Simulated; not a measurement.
# Br_C in SiC (F-43m), charge −1, part 2 of 2

Wanted: the geometry of Br_C at charge −1 in SiC (F-43m), and the states that it brings. We take a cell of 54 host atoms with 1 C taken out and 1 Br put in.

Plane-wave PAW DFT, r2SCAN; relaxation and single points of a defect supercell at fixed charge in a uniform background.

So far: The structure; Relaxation, r2SCAN.

## 2. Relaxation, r2SCAN (continued)

Level of this step: plane-wave PAW DFT, r2SCAN; relaxation of all atoms of a defect supercell at fixed charge in a uniform background; PAW set soft_1.

Relaxation path:

```tsv
step	energy less that of the first step (eV)	largest force component (eV/Å)
1	0.0000	9.9750
2	-8.1832	4.3056
3	-12.2100	1.8061
4	-13.2532	0.3408
5	-13.2842	0.0989
6	-13.2899	0.0353
7	-13.2903	0.0266
8	-13.2906	0.0054
9	-13.2906	0.0056
10	-13.2907	0.0089
11	-13.2908	0.0159
12	-13.2913	0.0291
13	-13.2949	0.0981
14	-13.3328	0.1717
15	-13.3171	0.4156
16	-13.3469	0.1140
17	-13.3476	0.0977
18	-13.3497	0.0131
19	-13.3497	0.0131
```

Relaxation step 15 was tried and not accepted.

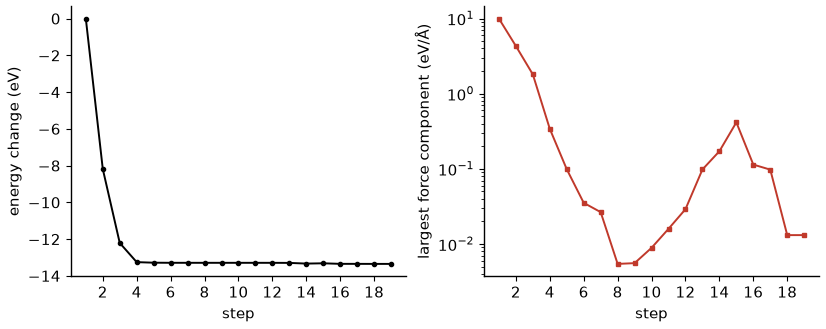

Energy and largest force along the relaxation.

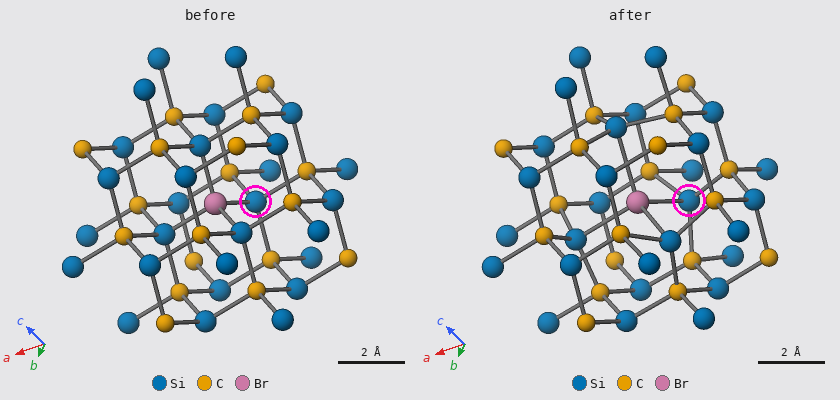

Before and after: the atoms that start within 5 Å of the centre. Si27, which moves most, is ringed if it is among them.

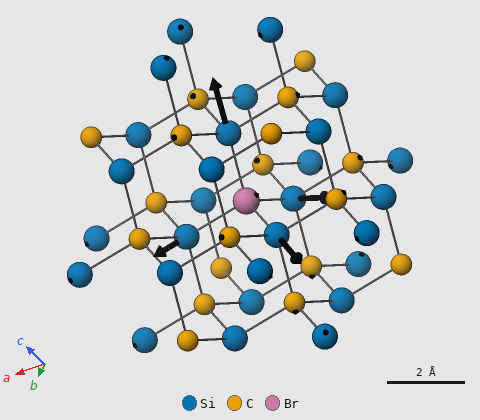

Displacements in the relaxation from the typed sites near the centre, exaggerated, the mean shift taken out; the longest in the cell stands for 0.58 Å.

The atoms that moved most (Å, from the sites as typed, ahead of the random displacement, the mean shift of all atoms taken out):

```tsv
atom	dx	dy	dz	length
Si27	-0.346	-0.333	-0.333	0.584
Si29	0.333	0.343	-0.332	0.582
Si33	0.332	-0.331	0.343	0.581
Si45	-0.206	0.204	0.205	0.355
C30	0.024	0.030	0.038	0.054
C34	0.024	0.038	0.030	0.054
C26	-0.031	-0.024	0.037	0.054
C22	-0.030	0.037	-0.023	0.054
```

The largest force component ends at 0.0131 eV/Å, within the tolerance of 0.02 eV/Å. The energy fell by 13.35 eV, counted from the randomly displaced start.

Neighbours of Br28 at the end:

```tsv
atom	distance (Å)
Si45	2.287
Si33	2.453
Si29	2.454
Si27	2.455
C16	3.074
C12	3.075
C10	3.075
C32	3.117
C24	3.118
C26	3.118
C22	3.119
C34	3.121
C30	3.121
C44	3.149
C40	3.149
C46	3.150
```

## 3. Single point on the relaxed structure

This run also reports how far each state near the gap is spread, and the spin density at the nuclei.

qm1_M2.point/input.yaml

```yaml
crystal:
  checkpoint: "../qm1_M2.relax.run"
  host: checkpoint
total_charge: -1
basis:
  ecutwfc: 500
  xc_grid: 2
hamiltonian:
  xc: r2scan
  pseudopotentials: { kind: paw, paw: { folder: soft_1 } }
kpoints:
  mp_grid: { grid: [2, 2, 2], shift: [0.5, 0.5, 0.5] }
magnetization:
  spin_polarized: true
  initial_magnetization: 2
  spin_locking: { lock_magnetization: hard }
scf:
  occupations: { method: fixed }
  max_iter: 60
output:
  forces: true
  eigenvalues: true
  charged_corrections:
    epsilon: 7.06
    static_epsilon: 10.43
    defect_position: [0.416667, 0.416667, 0.416667]
  eigenstates: { localisation: true }
  populations: true
  efg: {}
checkpoint:
  read: "../qm1_M2.relax.run"
  write: "../qm1_M2.point.run"
  compress: false
  write_wavefunctions: false
  write_every: 100000
```

Run with:

```
$ dft run input.yaml --threads 4 --pin off --max-ram 7536MiB --backend cpu --events-out ev --progress --plain --runs-dir out
```

Numbers of over 12 decimals in the logs are rounded to 6 here.

The log of the run:

```text
[...]
crystal.checkpoint: the structure is that of <dir>, a `relax` run, at its step 19: its result, under r2scan at a charge of -1 e; 54 atoms read, 0 with a starting moment; crystal.structure_sha256 for this input is
[...]
Crystal: 54 atoms, lattice volume = 558.142 Å³
Basis set: ecut = 500 eV, 14163 PW (Γ), exchange–correlation on 144×144×144 points (8 copies of the dense FFT grid, shifted against one another)
Bands: 165, of which v1, the nominal top of the filled ones, is band 110 counted from 1 (109 counted from 0)
Symmetry: 1 space group operations
[...]
k-points: 4 of 8 (time reversal used)
[...]
Stability of the state it starts from, as read at its close in the collinear treatment: not read, because the mixer in use, unlike msr1, does not test its closes by its own steps (another_mixer); its run was given moments
Starting moments: Σ|m| = 2 μB on 54 of 54 sites; this step starts from the density that it was given
[...]
SCF iter   1: F=—  HF=-26587.395751 eV  |F-HF|=—  |Δ(HF+E_count)|=         —  Δρ=3.71e-7 (↑3.39e-7 ↓3.71e-7)  dr2=3.24e-9  dr2_τ=1.02e-11  dr2_m=2.03e-11  M=2.000 μB ∫|m|=2.154 μB  β_m=1.20  ethr=4.64e-12  ⟨swp⟩=3.5  Hψ=3080  notcnv=0
[...]
SCF iter   2: F=-26587.395751 eV  HF=-26587.395751 eV  |F-HF|=7.68e-10  |Δ(HF+E_count)|=  7.06e-10  Δρ=2.81e-7 (↑2.67e-7 ↓2.81e-7)  dr2=1.95e-9  dr2_τ=5.84e-12  dr2_m=3.09e-12  M=2.000 μB ∫|m|=2.154 μB  ethr=1.47e-12  ⟨swp⟩=2.0  Hψ=2119  notcnv=0
SCF 1 converged in 2 iterations: F = -26587.395751 eV  dr2 = 1.95e-9
[...]
this state was not tested for a lower state beside it, because the mixer in use, unlike msr1, does not test its closes by its own steps (another_mixer; see scf.mixing.algorithm and scf.lower_state_search)
SCF converged after 2 iterations
Magnetization: 2.0000 μB (111.0000 up, 109.0000 down)
Absolute magnetization: 2.1570 μB (∫|ρ↑−ρ↓|, with the PAW one-centre terms)
[...]
Per-site moments (μB) at R_I (Å): [(0.00257176, 0.768445), (0.017284, 0.768445), (0.00964378, 0.772293), [... 51 left out ...]
Free energy (F): -26587.395751 eV
[...]
Internal energy: -26587.395751 eV  (E = F + TS)
E sigma→0 (E₀):  -26587.395751 eV
Fermi energy:    12.093322 (↑ 12.106422, ↓ 11.696563) eV
[...]
--- Forces (eV/Å), atoms counted from 1 ---
  atom   1  Si    -0.00136758    -0.00377802    -0.00523829
  atom   2  C      0.00050092    -0.00245542     0.00072866
  [... 7 atoms left out ...]
  atom  10  C     -0.00182210     0.00080248     0.00086091
  [... 1 atom left out ...]
  atom  12  C     -0.00271530     0.00299664     0.00243748
  [... 3 atoms left out ...]
  atom  16  C     -0.00274142     0.00222534    -0.00376050
  [... 10 atoms left out ...]
  atom  27  Si    -0.00240213    -0.00365138    -0.00611490
  atom  28  Br     0.00460330    -0.00312485    -0.01311105
  atom  29  Si    -0.00058158    -0.00093905    -0.00211202
  [... 3 atoms left out ...]
  atom  33  Si     0.00662158    -0.00605029     0.00277415
  [... 10 atoms left out ...]
  atom  44  C     -0.00123636     0.00853008    -0.00021693
  atom  45  Si    -0.00734791     0.00336056    -0.00269383
  atom  46  C     -0.00724397     0.00494643     0.00597076
  [... 8 atoms left out ...]
  max |Σ_I F_I| component: 1.84e-3 eV/Å
--- PAW observables at the nuclei: V_zz in 10²¹ V/m², potentials from the cell's mean, atoms counted from 1 ---
  [... 18 lines on atoms farther from the defect left out ...]
  atom  10  C  V_zz =    +0.628988   η = 0.3114   by run symmetry: allowed
            electrostatic potential = -419.002555 V   contact ρ = 865.744168 e/Å³   contact ρ_s (e/Å³): all electrons +0.205060, valence +0.221570
  [... 2 lines on atoms farther from the defect left out ...]
  atom  12  C  V_zz =    +0.615213   η = 0.4683   by run symmetry: allowed
[...]
atom  16  C  V_zz =    +0.613572   η = 0.4704   by run symmetry: allowed
[...]
atom  27  Si V_zz =    +5.155031   η = 0.1188   by run symmetry: allowed
[...]
atom  28  Br V_zz =   +12.408190   η = 0.0524   by run symmetry: allowed
[...]
atom  29  Si V_zz =    +4.976472   η = 0.1043   by run symmetry: allowed
[...]
atom  33  Si V_zz =    +5.007424   η = 0.1047   by run symmetry: allowed
[...]
atom  44  C  V_zz =    +0.545056   η = 0.4621   by run symmetry: allowed
[...]
atom  45  Si V_zz =    +9.494222   η = 0.0134   by run symmetry: allowed
[...]
atom  46  C  V_zz =    +0.567944   η = 0.2894   by run symmetry: allowed
[...]
--- Charged-cell corrections in eV (Makov–Payne, q = -1.000 e, ε = 7.060 of the electrons, 10.430 with the ions) ---
[...]
E_corr1          = +0.357746  (monopole, q²α_M/2εL)
  F Makov-Payne    = n/a  (the rows are of the electrons' constant alone; dft place-levels tells what screens the charge)
[...]
--- Band table (eV; the first three rows and the last of 8) ---
[...]
[... further k-points left out ...]
--- Löwdin populations: 54 sites ---
  site symbol       q [e]    m [muB]
     0     Si      2.9653     0.0104
     1      C      4.9902     0.0258
  [... 7 atoms left out ...]
     9      C      5.0000     0.0375
  [... 1 atom left out ...]
    11      C      4.9995     0.0426
  [... 3 atoms left out ...]
    15      C      4.9996     0.0424
  [... 10 atoms left out ...]
    26     Si      3.1404     0.2213
    27     Br      6.7956     0.0583
    28     Si      3.1428     0.2285
  [... 3 atoms left out ...]
    32     Si      3.1421     0.2291
  [... 10 atoms left out ...]
    43      C      4.9951     0.0236
    44     Si      3.0200    -0.0174
    45      C      4.9973     0.0163
  [... 8 atoms left out ...]
  spilling = 0.012255 (of n_electrons = 220.000000)
```

Run time: 28 s. Hardware: 4 threads of Intel Xeon Platinum 8375C at 2.90GHz (Ice Lake), shared host; peak memory 2.8 GiB; 1.8 min of CPU time.

From eigenstates.tsv, first k-point; energies on the run's zero. The participation number counts the atoms that a state is spread over, of 54; bands count from 0.

```tsv
spin	band	energy (eV)	occupation	participation	largest share on	share
down	103	8.832	1.00	32.0	C12	0.07
down	104	8.954	1.00	40.7	C2	0.04
down	105	9.003	1.00	32.4	C24	0.08
down	106	9.429	1.00	39.9	C36	0.04
down	107	9.446	1.00	39.8	C24	0.04
down	108	11.697	1.00	33.3	Si27	0.08
down	109	12.080	0.00	32.5	Si29	0.08
down	110	12.245	0.00	38.6	Si45	0.08
down	111	12.695	0.00	29.4	Si27	0.11
down	112	13.063	0.00	44.4	Si29	0.04
down	113	13.097	0.00	44.8	Si45	0.05
up	105	8.959	1.00	33.2	C24	0.08
up	106	9.393	1.00	39.6	C36	0.04
up	107	9.405	1.00	39.9	C24	0.04
up	108	10.900	1.00	27.0	Si27	0.09
up	109	11.267	1.00	23.8	Si33	0.10
up	110	11.649	1.00	24.0	Si27	0.13
up	111	12.351	0.00	27.5	Si45	0.13
up	112	12.943	0.00	44.6	Si35	0.04
up	113	13.004	0.00	45.4	Si45	0.05
up	114	13.133	0.00	47.7	Si45	0.04
up	115	13.529	0.00	38.6	Si39	0.05
```

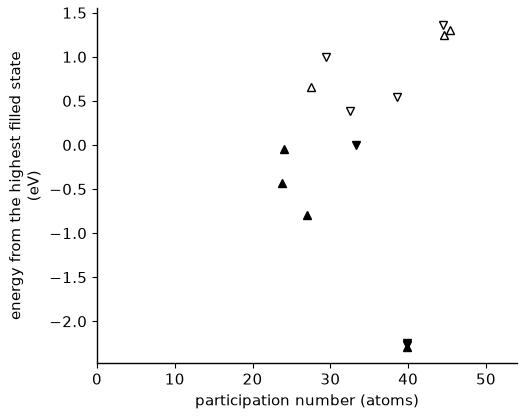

States next to the filling edge at the first k-point: energy against spread. Filled marks are occupied, open marks empty; triangles up and down are the spins.

Under r2SCAN at the first k-point of a 2×2×2 shifted mesh, the highest filled state is spin down, spread over 33 of 54 atoms, and the lowest empty one, 0.38 eV above it, is spin down, spread over 32 of 54 atoms.

Valence electrons by atom (Löwdin), nearest atoms first, with the excess over far atoms of the same element, which can also hold differences between inequivalent host sites (the log counts sites from 0):

```tsv
atom	distance from the centre (Å)	electrons	excess
Br28	0.04	6.796	-
Si45	2.25	3.020	0.045
Si33	2.46	3.142	0.168
Si29	2.47	3.143	0.168
Si27	2.47	3.140	0.166
C16	3.11	5.000	0.010
C12	3.11	5.000	0.010
C10	3.11	5.000	0.011
```

The largest moments in the atoms' spheres: Si33 0.05, Si29 0.05, Si27 0.04, C20 0.03, Br28 0.03, C12 0.03 μB.

Contact couplings A = (2/3) μ0 ge μB gN μN ρs / (2S h), for each element's most abundant magnetic isotope:

```tsv
atom	isotope	distance from the centre (Å)	contact spin density (e/Å³)	A (MHz)
Br28	79Br	0.04	0.737	61.3
Si29	29Si	2.47	0.627	-41.3
Si33	29Si	2.46	0.627	-41.3
C20	13C	5.33	0.444	37.0
Si27	29Si	2.47	0.488	-32.1
C24	13C	3.12	0.251	20.9
C32	13C	3.12	0.250	20.9
C16	13C	3.11	0.226	18.8
C12	13C	3.11	0.226	18.8
C22	13C	3.12	0.220	18.3
```

From the caveats of place-levels on the r2SCAN run of this state at a 2×2×2 shifted mesh, each cut to its opening words:

- charge −1 (2 μB): it parts from the run at its places by a charge that spreads by about 2.1 Å along one vector (1.3 Å or more is wide), by its potential at epsilon 7.06, taken [...]
- charge −1 (2 μB): flagged: stability check not made

## 4. Results

```json
{
  "charge": "−1",
  "total moment": "2.00 μB, locked in the input",
  "energy over the lowest state of this charge, uncorrected": "0.10 eV",
  "energy gained in the first finished relaxation of this state as set up": "13.35 eV, from the randomly displaced start",
  "largest displacement from the ideal sites": "0.58 Å",
  "neighbours of Br28": "Si 2.29, Si 2.45, Si 2.45, Si 2.45, C 3.07, C 3.07, C 3.07, C 3.12, C 3.12, C 3.12, C 3.12, C 3.12, C 3.12 Å",
  "move of Br28 off its site": "0.05 Å",
  "highest filled state at the first k-point": "spin down, spread over 33 of 54 atoms",
  "lowest empty state at the first k-point": "0.38 eV above it, spin down, spread over 32 of 54 atoms"
}
```

**Reading.** At charge −1 the cell relaxes by 13.35 eV from its start (a figure that depends in part on that start) in its first finished relaxation; after the last one (r2SCAN) atoms stand up to 0.58 Å from the ideal sites; at the first k-point the highest filled state is spread over 33 of 54 atoms and the lowest empty one lies 0.38 eV above it. place-levels (r2SCAN) holds charge −1 at 0 μB (lowest) and 2 μB (0.12 eV over the lowest), and puts (0/−1) at 1.94 eV (with band filling) (no change of the lowest state) above the valence top, with a gap of 1.71 eV. Another run of this charge, with another spin or start, lies 0.10 eV lower under r2SCAN at a 2×2×2 shifted mesh, a margin that sampling or further relaxation can turn. The energy fell by 13.350 eV from the randomly displaced start; against the sites as typed, Si27 ends farthest off, by 0.58 Å, once the mean shift is taken out. Under r2SCAN the spin or a carrier reads as spread out; as far as it is, those hyperfine couplings shrink as the cell grows and aren't those of a centre alone. Limits: r2SCAN makes the gap too small and tends to spread out bound carriers.

[Logs are printed without paths, hosts, clocks, repeated set-up lines and the standing remarks that a program may print on its own settings, such as how far it seeks lower states.]

[Hosts, paths, dates, database ids (printed as entryN), source tags and the programs' standing remarks are cut or masked in the printed files.]

[A defect's name tells the site on which it was built; relaxed atoms can leave that site.]

[For some hosts the program warned that the k-mesh of the response run may be too coarse for force constants and the static dielectric constant; such warnings are not shown here.]
